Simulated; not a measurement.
# Ge_O (0) in a 72-atom cell of ZnO (P6_3mc)

Aim: the structure, spin and electronic states of Ge_O in ZnO (P6_3mc) with charge 0. The model is a cell of 72 host atoms with 1 O taken out and 1 Ge put in.

Program: an electronic-structure code. Level of theory: plane-wave PAW DFT, r2SCAN and PBEsol; relaxation and single points of a defect supercell. Results are calculated unless marked as measured.

## 1. Set-up

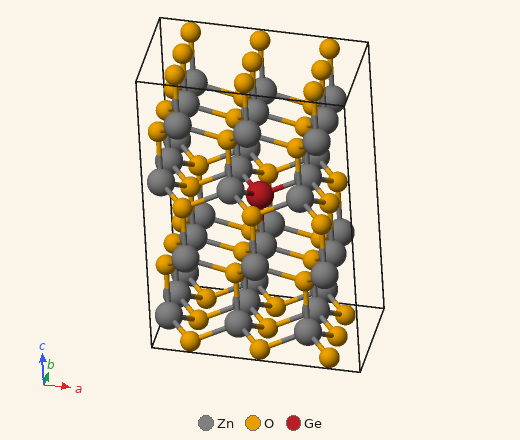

The starting structure, seen slightly off an axis (zinc grey, oxygen orange, germanium red). Some periodic images of atoms are drawn too.

The cell holds 72 atoms: 36 Zn, 35 O and 1 Ge. Its edges and angles: a = 9.705 Å, b = 9.705 Å, c = 10.424 Å, α = 90.0°, β = 90.0°, γ = 120.0°. It derives from ZnO (space group P6_3mc). Nearest the centre at fractional (0.556, 0.444, 0.440): Ge35 at 0.00 Å, Zn30 at 1.97 Å, Zn62 at 1.97 Å, Zn38 at 1.97 Å, Zn33 at 1.98 Å, O32 at 3.21 Å, O64 at 3.21 Å, O28 at 3.21 Å.

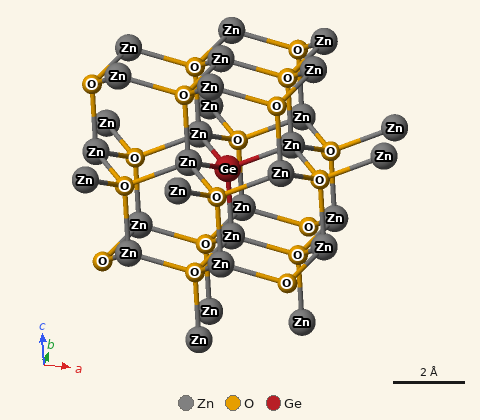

The atoms within 5 Å of the centre.

The host's dielectric constants go in as inputs: (5.30, 5.30, 5.34) for the electrons alone, (10.07, 10.07, 10.93) with the ions, from a response run on this crystal (DFPT, PBEsol) at that run's own cell.

The cell's shortest repeat is 9.7 Å.

## 2. Relaxing the atoms, r2SCAN

Each atom starts 0.05 Å or so off its site in a random direction: a symmetric start keeps its symmetry, and would miss off-centre moves and Jahn–Teller distortions. Forces are taken at one point at (¼, ¼, ¼).

A first try with fixed occupations did not converge (100 cycles in all, 2.8 min). This run has a Fermi–Dirac width of 0.01 eV.

Contents of q0.relax_smeared/input.yaml:

```yaml
crystal:
  lattice:
    - [9.70468648, 0.0, 0.0]
    - [-4.85234324, 8.40450503, 0.0]
    - [0.0, 0.0, 10.424417]
  atoms:
    - { symbol: Zn, position: [0.22222222, 0.11111111, 0.25020876] }
    - { symbol: Zn, position: [0.11111111, 0.22222222, 0.00020876] }
    - { symbol: O, position: [0.22222222, 0.11111111, 0.43994624] }
    - { symbol: O, position: [0.11111111, 0.22222222, 0.18994624] }
    - { symbol: Zn, position: [0.22222222, 0.11111111, 0.75020876] }
    - { symbol: Zn, position: [0.11111111, 0.22222222, 0.50020876] }
    - { symbol: O, position: [0.22222222, 0.11111111, 0.93994624] }
    - { symbol: O, position: [0.11111111, 0.22222222, 0.68994624] }
    - { symbol: Zn, position: [0.22222222, 0.44444444, 0.25020876] }
    - { symbol: Zn, position: [0.11111111, 0.55555556, 0.00020876] }
    - { symbol: O, position: [0.22222222, 0.44444444, 0.43994624] }
    - { symbol: O, position: [0.11111111, 0.55555556, 0.18994624] }
    - { symbol: Zn, position: [0.22222222, 0.44444444, 0.75020876] }
    - { symbol: Zn, position: [0.11111111, 0.55555556, 0.50020876] }
    - { symbol: O, position: [0.22222222, 0.44444444, 0.93994624] }
    - { symbol: O, position: [0.11111111, 0.55555556, 0.68994624] }
    - { symbol: Zn, position: [0.22222222, 0.77777778, 0.25020876] }
    - { symbol: Zn, position: [0.11111111, 0.88888889, 0.00020876] }
    - { symbol: O, position: [0.22222222, 0.77777778, 0.43994624] }
    - { symbol: O, position: [0.11111111, 0.88888889, 0.18994624] }
    - { symbol: Zn, position: [0.22222222, 0.77777778, 0.75020876] }
    - { symbol: Zn, position: [0.11111111, 0.88888889, 0.50020876] }
    - { symbol: O, position: [0.22222222, 0.77777778, 0.93994624] }
    - { symbol: O, position: [0.11111111, 0.88888889, 0.68994624] }
    - { symbol: Zn, position: [0.55555556, 0.11111111, 0.25020876] }
    - { symbol: Zn, position: [0.44444444, 0.22222222, 0.00020876] }
    - { symbol: O, position: [0.55555556, 0.11111111, 0.43994624] }
    - { symbol: O, position: [0.44444444, 0.22222222, 0.18994624] }
    - { symbol: Zn, position: [0.55555556, 0.11111111, 0.75020876] }
    - { symbol: Zn, position: [0.44444444, 0.22222222, 0.50020876] }
    - { symbol: O, position: [0.55555556, 0.11111111, 0.93994624] }
    - { symbol: O, position: [0.44444444, 0.22222222, 0.68994624] }
    - { symbol: Zn, position: [0.55555556, 0.44444444, 0.25020876] }
    - { symbol: Zn, position: [0.44444444, 0.55555556, 0.00020876] }
    - { symbol: Ge, position: [0.55555556, 0.44444444, 0.43994624] }
    - { symbol: O, position: [0.44444444, 0.55555556, 0.18994624] }
    - { symbol: Zn, position: [0.55555556, 0.44444444, 0.75020876] }
    - { symbol: Zn, position: [0.44444444, 0.55555556, 0.50020876] }
    - { symbol: O, position: [0.55555556, 0.44444444, 0.93994624] }
    - { symbol: O, position: [0.44444444, 0.55555556, 0.68994624] }
    - { symbol: Zn, position: [0.55555556, 0.77777778, 0.25020876] }
    - { symbol: Zn, position: [0.44444444, 0.88888889, 0.00020876] }
    - { symbol: O, position: [0.55555556, 0.77777778, 0.43994624] }
    - { symbol: O, position: [0.44444444, 0.88888889, 0.18994624] }
    - { symbol: Zn, position: [0.55555556, 0.77777778, 0.75020876] }
    - { symbol: Zn, position: [0.44444444, 0.88888889, 0.50020876] }
    - { symbol: O, position: [0.55555556, 0.77777778, 0.93994624] }
    - { symbol: O, position: [0.44444444, 0.88888889, 0.68994624] }
    - { symbol: Zn, position: [0.88888889, 0.11111111, 0.25020876] }
    - { symbol: Zn, position: [0.77777778, 0.22222222, 0.00020876] }
    - { symbol: O, position: [0.88888889, 0.11111111, 0.43994624] }
    - { symbol: O, position: [0.77777778, 0.22222222, 0.18994624] }
    - { symbol: Zn, position: [0.88888889, 0.11111111, 0.75020876] }
    - { symbol: Zn, position: [0.77777778, 0.22222222, 0.50020876] }
    - { symbol: O, position: [0.88888889, 0.11111111, 0.93994624] }
    - { symbol: O, position: [0.77777778, 0.22222222, 0.68994624] }
    - { symbol: Zn, position: [0.88888889, 0.44444444, 0.25020876] }
    - { symbol: Zn, position: [0.77777778, 0.55555556, 0.00020876] }
    - { symbol: O, position: [0.88888889, 0.44444444, 0.43994624] }
    - { symbol: O, position: [0.77777778, 0.55555556, 0.18994624] }
    - { symbol: Zn, position: [0.88888889, 0.44444444, 0.75020876] }
    - { symbol: Zn, position: [0.77777778, 0.55555556, 0.50020876] }
    - { symbol: O, position: [0.88888889, 0.44444444, 0.93994624] }
    - { symbol: O, position: [0.77777778, 0.55555556, 0.68994624] }
    - { symbol: Zn, position: [0.88888889, 0.77777778, 0.25020876] }
    - { symbol: Zn, position: [0.77777778, 0.88888889, 0.00020876] }
    - { symbol: O, position: [0.88888889, 0.77777778, 0.43994624] }
    - { symbol: O, position: [0.77777778, 0.88888889, 0.18994624] }
    - { symbol: Zn, position: [0.88888889, 0.77777778, 0.75020876] }
    - { symbol: Zn, position: [0.77777778, 0.88888889, 0.50020876] }
    - { symbol: O, position: [0.88888889, 0.77777778, 0.93994624] }
    - { symbol: O, position: [0.77777778, 0.88888889, 0.68994624] }
  host:
    repeats: [3, 3, 2]
    atoms:
      - { symbol: Zn, position: [0.66666667, 0.33333333, 0.50041752] }
      - { symbol: Zn, position: [0.33333333, 0.66666667, 0.00041752] }
      - { symbol: O, position: [0.66666667, 0.33333333, 0.87989248] }
      - { symbol: O, position: [0.33333333, 0.66666667, 0.37989248] }
basis:
  ecutwfc: 500
  xc_grid: 2
hamiltonian:
  xc: r2scan
  pseudopotentials: { kind: paw, paw: { folder: soft_1 } }
kpoints:
  mp_grid: { grid: [1, 1, 1], shift: [0.25, 0.25, 0.25] }
scf:
  occupations: { method: fermi_dirac, width: 0.01 }
  max_iter: 100
output:
  forces: true
  charged_corrections:
    epsilon: [5.3, 5.3, 5.34]
    static_epsilon: [10.07, 10.07, 10.93]
    defect_position: [0.555556, 0.444444, 0.439946]
relax:
  f_tol: 0.02
  max_steps: 80
  random_displacement: { amplitude: 0.05, seed: 5746 }
checkpoint:
  write: "../q0.relax_smeared.run"
  compress: false
  write_wavefunctions: true
  write_every: 100000
```

Run with:

```console
$ dft run input.yaml --threads 4 --pin off --max-ram 15073MiB --backend cpu --events-out ev --progress --plain --runs-dir out
```

Numbers of over 12 decimals in the logs are rounded to 6 here.

What it wrote:

```text
[... repeated set-up lines and file paths are left out, and long positions are rounded to six places ...]
Engine: dft, aarch64-unknown-linux-gnu
Pseudopotentials: kind: paw
Pseudopotential: Zn, paw, valence charge 12, recommended cutoff 500 eV (meta_gga), soft_1/Zn.paw
Pseudopotential: O, paw, valence charge 6, recommended cutoff 500 eV (meta_gga), soft_1/O.paw
Pseudopotential: Ge, paw, valence charge 14, recommended cutoff 500 eV (meta_gga), soft_1/Ge.paw
Functional definition: r2SCAN
  parameter k0 = 0.174
  parameter k1 = 0.065
  parameter a1 = 4.9479
  exchange = r2scan_x(k0 = k0, k1 = k1, a1 = a1)
  correlation = r2scan_c
Crystal: 72 atoms, lattice volume = 850.248 Å³
Basis set: ecut = 500 eV, 21561 PW (Γ), exchange–correlation on 144×144×160 points (8 copies of the dense FFT grid, shifted against one another)
Bands: 400, of which v1, the nominal top of the filled ones, is band 328 counted from 1 (327 counted from 0)
Symmetry: 1 space group operations
k-points: 1
Non-local potential: Zn, projectors of the file, l = 0: 2, l = 1: 2, l = 2: 3, l = 3: 1
Non-local potential: O, projectors of the file, l = 0: 2, l = 1: 2, l = 2: 1
Non-local potential: Ge, projectors of the file, l = 0: 2, l = 1: 2, l = 2: 3, l = 3: 1
PAW form: soft (Blöchl's): semilocal exchange-correlation on the pseudo side does not see the compensation charge
PAW frozen core: Zn, regenerated for the run's functional (the file was generated under x = pbe(κ = 0.804, μ = 0.219515), c = pbe(β = 0.066725))
PAW frozen core: O, regenerated for the run's functional (the file was generated under x = pbe(κ = 0.804, μ = 0.219515), c = pbe(β = 0.066725))
PAW frozen core: Ge, regenerated for the run's functional (the file was generated under x = pbe(κ = 0.804, μ = 0.219515), c = pbe(β = 0.066725))
PAW one-centre angular grid: Zn, 590 points (default); XC on 160 Gauss nodes
PAW one-centre angular grid: O, 302 points (default); XC on 160 Gauss nodes
PAW one-centre angular grid: Ge, 590 points (default); XC on 160 Gauss nodes
Initial density: superposition of atomic densities (chi_scale 0.1, normalization cell, long waves kept (reshape's long-wave potential 0.63 eV rms))
Initial wavefunctions: pseudopotential atomic-orbital guess
Functional: x = r2scan, c = r2scan; τ floored in thin density (d = 2e-4 eV/Å³)
SCF iter   1: F=—  HF=-143966.819304 eV  |F-HF|=—  |Δ(HF+E_count)|=         —  Δρ=1.23e-1  dr2=1.10e2  dr2_τ=1.40e0  ethr=3.10e-3  ⟨swp⟩=9.0  Hψ=2086  notcnv=0
preconditioner: auto → Resta (q_TF=auto, 2.613 Å⁻¹)  ε∞=5.7  [insulator: Δε(μ)=0.091 eV  Ē_g=15.050 eV  σ=0.010 eV  W_gap=0.98  n_scr=242 (ndim 8)  ℏωp=32.6 eV  f_vac=0.000  D(μ)=4.16/eV (n_scr^D=8)  ε∞_Penn≈5.7]
SCF iter   2: F=—  HF=-143943.661715 eV  |F-HF|=—  |Δ(HF+E_count)|=    2.32e1  Δρ=3.40e-2  dr2=1.33e1  dr2_τ=5.22e-1  ethr=3.10e-3  ⟨swp⟩=3.0  Hψ=801  notcnv=0  defer=65
SCF iter   3: F=—  HF=-143942.137725 eV  |F-HF|=—  |Δ(HF+E_count)|=    1.52e0  Δρ=2.57e-2  dr2=6.04e0  dr2_τ=2.16e-1  ethr=2.03e-3  ⟨swp⟩=2.0  Hψ=795  notcnv=0  defer=65
SCF iter   4: F=—  HF=-143941.880091 eV  |F-HF|=—  |Δ(HF+E_count)|=   2.58e-1  Δρ=1.62e-2  dr2=2.46e0  dr2_τ=1.63e-1  ethr=9.21e-4  ⟨swp⟩=3.0  Hψ=644  notcnv=0  defer=65
SCF iter   5: F=—  HF=-143941.681683 eV  |F-HF|=—  |Δ(HF+E_count)|=   1.98e-1  Δρ=7.74e-3  dr2=4.27e-1  dr2_τ=1.24e-2  ethr=3.75e-4  ⟨swp⟩=2.0  Hψ=754  notcnv=0  defer=65
SCF iter   6: F=—  HF=-143941.870254 eV  |F-HF|=—  |Δ(HF+E_count)|=   1.89e-1  Δρ=1.05e-2  dr2=1.19e0  dr2_τ=3.28e-2  ethr=6.51e-5  ⟨swp⟩=3.0  Hψ=639  notcnv=0  defer=65  recentre
SCF iter   7: F=—  HF=-143941.811834 eV  |F-HF|=—  |Δ(HF+E_count)|=   5.84e-2  Δρ=5.27e-3  dr2=3.82e-1  dr2_τ=7.35e-3  ethr=6.51e-5  ⟨swp⟩=3.0  Hψ=631  notcnv=0  defer=65
SCF iter   8: F=—  HF=-143941.800221 eV  |F-HF|=—  |Δ(HF+E_count)|=   1.16e-2  Δρ=3.49e-3  dr2=1.66e-1  dr2_τ=3.40e-3  ethr=5.82e-5  ⟨swp⟩=2.0  Hψ=630  notcnv=0  defer=65
SCF iter   9: F=—  HF=-143941.795821 eV  |F-HF|=—  |Δ(HF+E_count)|=   4.40e-3  Δρ=1.01e-3  dr2=1.12e-2  dr2_τ=2.38e-4  ethr=2.54e-5  ⟨swp⟩=2.0  Hψ=341  notcnv=0  defer=65
SCF iter  10: F=—  HF=-143941.796221 eV  |F-HF|=—  |Δ(HF+E_count)|=   4.00e-4  Δρ=3.95e-4  dr2=1.53e-3  dr2_τ=5.38e-5  ethr=1.71e-6  ⟨swp⟩=2.0  Hψ=630  notcnv=0  defer=65
SCF iter  11: F=—  HF=-143941.797286 eV  |F-HF|=—  |Δ(HF+E_count)|=   1.07e-3  Δρ=2.65e-4  dr2=6.09e-4  dr2_τ=3.37e-5  ethr=2.34e-7  ⟨swp⟩=2.0  Hψ=689  notcnv=0  defer=65
SCF iter  12: F=—  HF=-143941.797336 eV  |F-HF|=—  |Δ(HF+E_count)|=   4.96e-5  Δρ=3.57e-4  dr2=1.67e-3  dr2_τ=3.35e-5  ethr=9.29e-8  ⟨swp⟩=2.0  Hψ=632  notcnv=0  defer=65  recentre
SCF iter  13: F=—  HF=-143941.797290 eV  |F-HF|=—  |Δ(HF+E_count)|=   4.58e-5  Δρ=1.12e-4  dr2=1.33e-4  dr2_τ=2.01e-6  ethr=9.29e-8  ⟨swp⟩=2.0  Hψ=624  notcnv=0  defer=65
SCF iter  14: F=—  HF=-143941.797282 eV  |F-HF|=—  |Δ(HF+E_count)|=   7.83e-6  Δρ=3.68e-5  dr2=1.32e-5  dr2_τ=5.00e-7  ethr=2.02e-8  ⟨swp⟩=2.0  Hψ=624  notcnv=0  defer=65
SCF iter  15: F=-143941.797281 eV  HF=-143941.797284 eV  |F-HF|=2.54e-6  |Δ(HF+E_count)|=   1.30e-6  Δρ=1.91e-5  dr2=4.59e-6  dr2_τ=1.13e-7  ethr=1.52e-9  ⟨swp⟩=4.0  Hψ=1350  notcnv=0
SCF 1 converged in 15 iterations: F = -143941.797281 eV  dr2 = 4.59e-6
  greatest PAW one-centre occupation: 0.999 electrons in one spin orbital (limit 2), on the Ge atom at site 34 (counted from 0), in its partial waves of l = 2
relax step   1: F+E_penalty+E_count = -143941.79728116 eV  Δ(F+E_penalty+E_count) = +0.000e0 eV  max|allowed force component| = 7.632e0 eV/Å  Δτ_max = 0.0000 Å  (15 SCF iters, dr2 threshold 1.00e-5 eV, accepted)
[... the SCF cycles and remarks between the steps are left out from here to the last step ...]
relax step   2: F+E_penalty+E_count = -143945.72537001 eV  Δ(F+E_penalty+E_count) = -3.928e0 eV  max|allowed force component| = 2.233e0 eV/Å  Δτ_max = 0.1960 Å  (13 SCF iters, dr2 threshold 1.00e-4 eV, accepted)
relax step   3: F+E_penalty+E_count = -143946.98529993 eV  Δ(F+E_penalty+E_count) = -1.260e0 eV  max|allowed force component| = 8.041e-1 eV/Å  Δτ_max = 0.2000 Å  (9 SCF iters, dr2 threshold 1.00e-4 eV, accepted)
relax step   4: F+E_penalty+E_count = -143947.20484352 eV  Δ(F+E_penalty+E_count) = -2.195e-1 eV  max|allowed force component| = 5.239e-1 eV/Å  Δτ_max = 0.1948 Å  (7 SCF iters, dr2 threshold 5.54e-5 eV, accepted)
relax step   5: F+E_penalty+E_count = -143947.27701114 eV  Δ(F+E_penalty+E_count) = -7.217e-2 eV  max|allowed force component| = 6.115e-2 eV/Å  Δτ_max = 0.0777 Å  (6 SCF iters, dr2 threshold 3.56e-5 eV, accepted)
relax step   6: F+E_penalty+E_count = -143947.28177096 eV  Δ(F+E_penalty+E_count) = -4.760e-3 eV  max|allowed force component| = 4.240e-2 eV/Å  Δτ_max = 0.0115 Å  (8 SCF iters, accepted)
relax step   7: F+E_penalty+E_count = -143947.28305836 eV  Δ(F+E_penalty+E_count) = -1.287e-3 eV  max|allowed force component| = 3.712e-2 eV/Å  Δτ_max = 0.0331 Å  (9 SCF iters, accepted)
relax step   8: F+E_penalty+E_count = -143947.28407158 eV  Δ(F+E_penalty+E_count) = -1.013e-3 eV  max|allowed force component| = 1.144e-2 eV/Å  Δτ_max = 0.0114 Å  (6 SCF iters, dr2 threshold 6.62e-7 eV, accepted)
iter 1 solved again at ethr=1.00e-10 eV; its pass at ethr=3.10e-3 eV (dr2=6.57e-7 eV) is discarded
SCF iter   1: F=—  HF=-143947.284072 eV  |F-HF|=—  |Δ(HF+E_count)|=         —  Δρ=9.10e-6  dr2=6.57e-7  dr2_τ=4.12e-8  ethr=1.00e-10  ⟨swp⟩=1.0  Hψ=1109  notcnv=0  defer=65
SCF iter   2: F=—  HF=-143947.284072 eV  |F-HF|=—  |Δ(HF+E_count)|=   7.16e-8  Δρ=4.62e-6  dr2=2.28e-7  dr2_τ=6.19e-9  ethr=1.00e-10  ⟨swp⟩=2.0  Hψ=663  notcnv=0  defer=65
SCF iter   3: F=-143947.284072 eV  HF=-143947.284072 eV  |F-HF|=4.74e-9  |Δ(HF+E_count)|=   1.04e-8  Δρ=2.77e-6  dr2=9.77e-8  dr2_τ=1.30e-9  ethr=1.52e-11  ⟨swp⟩=4.0  Hψ=1348  notcnv=0
SCF 9 converged in 3 iterations: F = -143947.284072 eV  dr2 = 9.77e-8
relax step   9: F+E_penalty+E_count = -143947.28407188 eV  Δ(F+E_penalty+E_count) = -2.995e-7 eV  max|allowed force component| = 1.166e-2 eV/Å  Δτ_max = 0.0000 Å  (3 SCF iters, accepted)
NSCF: frozen V_eff on 1 k-points
the band table was solved once a step of the walk had ended and its energy, with any forces and stress, was formed, with the checks that follow a solve (1405 applications of the Hamiltonian). They found nothing against the state; [...]
iter 1 solved again at ethr=1.49e-11 eV; its pass at ethr=3.10e-3 eV (dr2=9.77e-8 eV) is discarded
SCF iter   1: F=—  HF=-143947.284072 eV  |F-HF|=—  |Δ(HF+E_count)|=         —  Δρ=2.77e-6  dr2=9.76e-8  dr2_τ=1.31e-9  ethr=1.49e-11  ⟨swp⟩=1.0  Hψ=1109  notcnv=0
SCF iter   2: F=-143947.284072 eV  HF=-143947.284072 eV  |F-HF|=0.00e0  |Δ(HF+E_count)|=   9.23e-9  Δρ=1.88e-6  dr2=4.83e-8  dr2_τ=6.00e-10  ethr=1.49e-11  ⟨swp⟩=3.0  Hψ=1060  notcnv=0
SCF 10 converged in 2 iterations: F = -143947.284072 eV  dr2 = 4.83e-8
NSCF: frozen V_eff on 1 k-points
the band table was solved once a step of the walk had ended and its energy, with any forces and stress, was formed, with the checks that follow a solve (1127 applications of the Hamiltonian). They found nothing against the state; [...]
SCF converged after 2 iterations
Free energy (F): -143947.284072 eV
Harris-Foulkes:  -143947.284072 eV  (|F-HF|=0.00e0)
Internal energy: -143947.284072 eV  (E = F + TS)
E sigma→0 (E₀):  -143947.284072 eV
Fermi energy:    8.526153 eV
--- Per-component energies (eV) ---
  E_band       = 831.984026
  E_kinetic    = 11280.205496
  E_local      = -81342.166823  (includes V_loc(G=0)·N_el)
  E_nonlocal   = 31965.185915
  E_hartree    = 30887.475314
  E_xc         = -5047.499998
  E_vxc        = -5462.707489  (∫ρ·V_xc dr)
  E_paw        = -76855.881555  (= ΣΔE_a)
  E_vpaw       = -17704.100985  (= ΣTr[D̂ρ^β])
  E_aug_tail   = 0.011267  (compensation charges beyond the density's cutoff)
  E_vtau       = 320.605665  (kinetic-family band-sum trace: ∫τ·v_τ [+ j·A + Jᵃ·Aᵃ] dr)
  E_ewald      = -54825.835780
  E_core_change = -8.777907  (= ΣΔE_core)
  E_smearing   = -0.000000  (= −TS)
  E_closure    = 0.000000  (closes the sum)
  Σ components = -143947.284072   (vs F -143947.284072, Δ=0.00e0)
--- Forces (eV/Å), atoms counted from 1 ---
  atom   1  Zn     0.00091538    -0.00167234    -0.00207951
  atom   2  Zn     0.00377652    -0.00017444    -0.00191111
  [... 25 atoms left out ...]
  atom  28  O      0.00242748    -0.00502774    -0.00192046
  [... 1 atom left out ...]
  atom  30  Zn    -0.00840852     0.00318284     0.00656278
  [... 1 atom left out ...]
  atom  32  O     -0.00200678     0.00512971    -0.00472594
  atom  33  Zn    -0.00086633     0.00635176    -0.00381137
  [... 1 atom left out ...]
  atom  35  Ge    -0.00225852    -0.00047023     0.00188720
  [... 2 atoms left out ...]
  atom  38  Zn     0.00329223    -0.00514101     0.00129133
  [... 1 atom left out ...]
  atom  40  O      0.00264698    -0.00006158    -0.00123375
  [... 19 atoms left out ...]
  atom  60  O      0.00338555     0.00118606     0.00099872
  [... 1 atom left out ...]
  atom  62  Zn    -0.01172942    -0.00448609    -0.00792682
  [... 1 atom left out ...]
  atom  64  O     -0.00520452     0.00089055     0.00414012
  [... 8 atoms left out ...]
  max |Σ_I F_I| component: 1.55e-2 eV/Å
--- Band table (eV) ---
  k-point 0: bands = ["-15.9495", "-15.8860", "-15.8780", "-15.6149", [... 392 left out ...] "17.7808", "17.8486", "17.9125", "17.9696"]
--- Relaxed structure (9 steps of the walk, 9 accepted, 0 SCFs on fresh bases) ---
  F+E_penalty+E_count = -143947.28407188 eV   max|allowed force component| = 1.166e-2 eV/Å
  atoms:
    - { symbol: Zn, position: [0.225735, 0.111446, 0.248747] }
    - { symbol: Zn, position: [0.108291, 0.220103, 0.005252] }
    [... 25 atoms left out ...]
    - { symbol: O, position: [0.436418, 0.204038, 0.168807] }
    [... 1 atom left out ...]
    - { symbol: Zn, position: [0.411741, 0.192976, 0.510590] }
    [... 1 atom left out ...]
    - { symbol: O, position: [0.439673, 0.215141, 0.698034] }
    - { symbol: Zn, position: [0.567592, 0.433213, 0.202904] }
    [... 1 atom left out ...]
    - { symbol: Ge, position: [0.556310, 0.445326, 0.422780] }
    [... 2 atoms left out ...]
    - { symbol: Zn, position: [0.430907, 0.567371, 0.528872] }
    [... 1 atom left out ...]
    - { symbol: O, position: [0.439008, 0.560566, 0.713325] }
    [... 19 atoms left out ...]
    - { symbol: O, position: [0.796698, 0.564131, 0.168299] }
    [... 1 atom left out ...]
    - { symbol: Zn, position: [0.808530, 0.588525, 0.510546] }
    [... 1 atom left out ...]
    - { symbol: O, position: [0.784908, 0.560262, 0.697977] }
    [... 8 atoms left out ...]
```

It took 5.1 min on 4 threads of Arm Neoverse V2, shared host; peak memory 2.9 GiB; 20 min of CPU time.

(Continued in part 2 of 2.)

[Logs are printed without paths, hosts, clocks, repeated set-up lines and the standing remarks that a program may print on its own settings, such as how far it seeks lower states.]

[Hosts, paths, dates, database ids (printed as entryN), source tags and the programs' standing remarks are cut or masked in the printed files.]

[A defect's name tells the site on which it was built; relaxed atoms can leave that site.]

[For some hosts the program warned that the k-mesh of the response run may be too coarse for force constants and the static dielectric constant; such warnings are not shown here.]
